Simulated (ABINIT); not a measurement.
# CaF2 (Fluorite): G0W0 in ABINIT against the exchange cutoff, part 2 of 2

Aim: move the exchange cutoff of a G0W0 run on CaF2 (Fluorite) over a wide range.

ABINIT 10.8.3; PBE and many-body steps on it, plane waves. Known limits of the many-body steps: not at the basis limit; coarse k mesh.

So far. Step 2 (Screening, 4×4×4 mesh, 78 bands, screening to 163.3 eV): Local fields lower ε∞ by 8 %. On a Γ-centred mesh this coarse the value itself is usually too large, while a short band sum pulls it down.

### 5. 14.4 Ha

Level of this step: G0W0 on PBE, plane waves, norm-conserving pseudopotentials (ABINIT).

The self-energy is evaluated for the states that the input lists, and the levels follow from it, in one-shot runs by the linearised quasiparticle equation.

run.abi reads:

```
acell 3*1.0 Angstrom
rprim 
  0.000000000000 2.731000000000 2.731000000000
  2.731000000000 0.000000000000 2.731000000000
  2.731000000000 2.731000000000 -0.000000000000
ntypat 2
znucl 20 9
natom 3
typat 1 2 2
xred 
  0.000000000000 0.000000000000 0.000000000000
  0.250000000000 0.250000000000 0.250000000000
  0.750000000000 0.750000000000 0.750000000000
pp_dirpath "pseudos"
pseudos "Ca.upf, F.upf"
ecut 36
ngkpt 4 4 4
nshiftk 1
shiftk 0 0 0
kptopt 1
chksymbreak 0
istwfk *1
occopt 1
irdwfk 1
optdriver 4
nband 78
gwcalctyp 0
ecutsigx 14.4
symsigma 1
nkptgw 2
kptgw 
  0.5000000000 0.5000000000 0.0000000000
  0.0000000000 0.0000000000 0.0000000000
bdgw 
  10 14
  10 15
ecuteps 6
irdscr 1
ppmodel 1
indata_prefix "in"
outdata_prefix "out"
tmpdata_prefix "tmp"
```

Launch:

```sh
$ OMP_NUM_THREADS=1 mpirun -n 8 abinit run.abi > log
```

Output:

```text
.Version 10.8.3 of ABINIT. v10.8.2 released Aug 2026.

 Symmetries : space group Fm -3 m (#225); Bravais cF (face-center cubic)
[... echo of the input left out ...]
== DATASET  1 ==================================================================
-   mpi_nproc: 8, omp_nthreads: 1 (-1 if OMP is not activated)

--- !DatasetInfo
iteration_state: {dtset: 1, }
dimensions: {natom: 3, nkpt: 8, mband: 78, nsppol: 1, nspinor: 1, nspden: 1, mpw: 2874, }
cutoff_energies: {ecut:  36.0, pawecutdg:  -1.0, }
[...]
Band     E0 <VxcDFT>   SigX SigC(E0)      Z dSigC/dE  Sig(E)    E-E0       E
[...]
14  10.399 -14.763  -7.185  -3.676   0.876  -0.141 -11.344   3.419  13.818
       15  10.399 -14.763  -7.185  -3.676   0.876  -0.141 -11.344   3.419  13.818

== END DATASET(S) ==============================================================
================================================================================

 -outvars: echo values of variables after computation  --------
           etotal      0.0000000000E+00
            nband          78
             nkpt           8
          spgroup         225
 [... the other variables as echoed above ...]

 Calculation completed.
```

Elapsed: 3.6 s, on 8 MPI ranks of Arm Neoverse V2, shared host; peak memory 0.98 GiB; 28 s of CPU time.

Numbers from this step:

```yaml
g0w0_gap_on_the_points_computed: 9.913 eV
starting_gap_on_the_mesh: 7.332 eV
k_of_the_valence_top: 0.5, 0.5, 0
k_of_the_conduction_bottom: 0, 0, 0
least_direct_g0w0_gap_on_the_computed_points: 10.25 eV
```

The gap on the mesh goes from 7.33 eV to 9.91 eV, a correction of +2.58 eV.

### 6. 25.2 Ha

run.abi: that of step 5 with these lines changed.

```diff
@@ -27,3 +27,3 @@
 gwcalctyp 0
-ecutsigx 14.4
+ecutsigx 25.2
 symsigma 1
```

Output:

```text
.Version 10.8.3 of ABINIT. v10.8.2 released Aug 2026.

 Symmetries : space group Fm -3 m (#225); Bravais cF (face-center cubic)
[... echo of the input left out ...]
== DATASET  1 ==================================================================
-   mpi_nproc: 8, omp_nthreads: 1 (-1 if OMP is not activated)

--- !DatasetInfo
iteration_state: {dtset: 1, }
dimensions: {natom: 3, nkpt: 8, mband: 78, nsppol: 1, nspinor: 1, nspden: 1, mpw: 2874, }
cutoff_energies: {ecut:  36.0, pawecutdg:  -1.0, }
[...]
Band     E0 <VxcDFT>   SigX SigC(E0)      Z dSigC/dE  Sig(E)    E-E0       E
[...]
14  10.399 -14.763  -7.254  -3.676   0.876  -0.141 -11.404   3.359  13.758
       15  10.399 -14.763  -7.254  -3.676   0.876  -0.141 -11.404   3.359  13.758

== END DATASET(S) ==============================================================
================================================================================

 -outvars: echo values of variables after computation  --------
           etotal      0.0000000000E+00
            nband          78
             nkpt           8
          spgroup         225
 [... the other variables as echoed above ...]

 Calculation completed.
```

It took 3.8 s on 8 MPI ranks; peak memory 1.1 GiB.

This step gave:

```yaml
g0w0_gap_on_the_points_computed: 10.19 eV
starting_gap_on_the_mesh: 7.332 eV
k_of_the_valence_top: 0.5, 0.5, 0
k_of_the_conduction_bottom: 0, 0, 0
least_direct_g0w0_gap_on_the_computed_points: 10.52 eV
```

Against the run before, the gap moves by +0.275 eV.

### 7. 36 Ha

run.abi: that of step 6 with these lines changed.

```diff
@@ -27,3 +27,3 @@
 gwcalctyp 0
-ecutsigx 25.2
+ecutsigx 36
 symsigma 1
```

Output:

```text
.Version 10.8.3 of ABINIT. v10.8.2 released Aug 2026.

 Symmetries : space group Fm -3 m (#225); Bravais cF (face-center cubic)
[... echo of the input left out ...]
== DATASET  1 ==================================================================
-   mpi_nproc: 8, omp_nthreads: 1 (-1 if OMP is not activated)

--- !DatasetInfo
iteration_state: {dtset: 1, }
dimensions: {natom: 3, nkpt: 8, mband: 78, nsppol: 1, nspinor: 1, nspden: 1, mpw: 2874, }
cutoff_energies: {ecut:  36.0, pawecutdg:  -1.0, }
[...]
Band     E0 <VxcDFT>   SigX SigC(E0)      Z dSigC/dE  Sig(E)    E-E0       E
[...]
14  10.399 -14.763  -7.258  -3.676   0.876  -0.141 -11.408   3.355  13.755
       15  10.399 -14.763  -7.258  -3.676   0.876  -0.141 -11.408   3.355  13.755

== END DATASET(S) ==============================================================
================================================================================

 -outvars: echo values of variables after computation  --------
           etotal      0.0000000000E+00
            nband          78
             nkpt           8
          spgroup         225
 [... the other variables as echoed above ...]

 Calculation completed.
```

The job ended after 3.7 s (8 MPI ranks; peak memory 1.1 GiB; 29 s of CPU time).

Numbers from this step:

| Property | Result |
| --- | --- |
| G0W0 gap on the points computed | 10.23 eV |
| starting gap on the mesh | 7.332 eV |
| k of the valence top | 0.5, 0.5, 0 |
| k of the conduction bottom | 0, 0, 0 |
| least direct G0W0 gap on the computed points | 10.55 eV |

Against the run before, the gap moves by +0.042 eV.

### 8. Side by side

Times are wall times on 8 MPI ranks of Arm Neoverse V2, shared host, good to a factor of about two. A run's time includes the screening step that it read.

| run | mesh | bands | screening cutoff (eV) | DFT gap (eV) | gap on the mesh (eV) | direct (eV) | ε∞ used | time |
| --- | --- | --- | --- | --- | --- | --- | --- | --- |
| 3.6 Ha | 4×4×4 | 78 | 163.3 | 7.332 | 7.746 | 8.171 | 2.18 | 10 s |
| 7.2 Ha | 4×4×4 | 78 | 163.3 | 7.332 | 9.057 | 9.435 | 2.18 | 12 s |
| 14.4 Ha | 4×4×4 | 78 | 163.3 | 7.332 | 9.913 | 10.251 | 2.18 | 12 s |
| 25.2 Ha | 4×4×4 | 78 | 163.3 | 7.332 | 10.188 | 10.515 | 2.18 | 12 s |
| 36 Ha | 4×4×4 | 78 | 163.3 | 7.332 | 10.230 | 10.555 | 2.18 | 12 s |

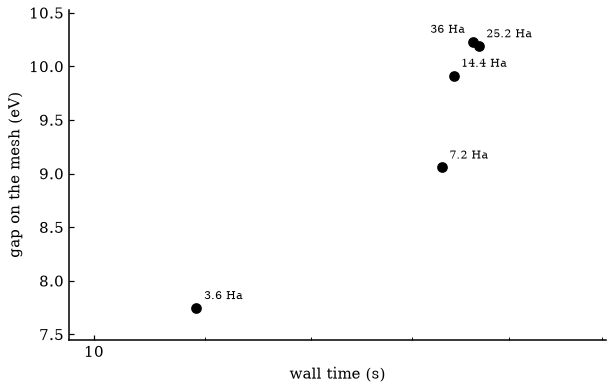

Result against wall time.

### 9. Results

| Quantity | Value |
| --- | --- |
| 3.6 Ha | 7.746 eV |
| 7.2 Ha | 9.057 eV |
| 14.4 Ha | 9.913 eV |
| 25.2 Ha | 10.188 eV |
| 36 Ha | 10.230 eV |
| known limits | not at the basis limit; coarse k mesh |

What this shows: The setting moved: exchange cutoff. From 3.6 Ha to 36 Ha the gap moves by +2.48 eV. The last step still moves it by +0.042 eV. Bands and screening cutoff are coupled, so a series along one setting does not show full convergence. Below the screening cutoff the correlation part is cut too. Bands and cutoff are finite, so the gap is not at the basis limit. The miss can reach some tenths of an eV and take either sign; the mesh is an error of its own. In the G0W0 runs levels were corrected at 2 k points alone, so a gap called «on the mesh» is the least over those, and an edge elsewhere would be missed. The 4×4×4 mesh is coarse for this cell, which bears on the long-range parts of exchange and screening.

[Paths, hosts, dates, memory and timing lines, banners, echoed tables and standing remarks are left out of the program output.]

[Logs are printed without paths, hosts, clocks, repeated set-up lines and the standing remarks that a program may print on its own settings, such as how far it seeks lower states.]

[Runs of the session that timed out or met a known fault of the program may be left out.]

[Hosts, paths, dates, database ids (printed as entryN), source tags and the programs' standing remarks are cut or masked in the printed files.]

[G0W0 gaps are taken among the corrected bands and points alone; a level outside them can change the order at an edge.]

[Where the unnamed code stands beside ABINIT at settings called matched, ABINIT's density can come from a denser mesh and the files from another edition; pairs whose starting gaps differed by over 0.03 eV were left out, so agreement reads better than it is.]
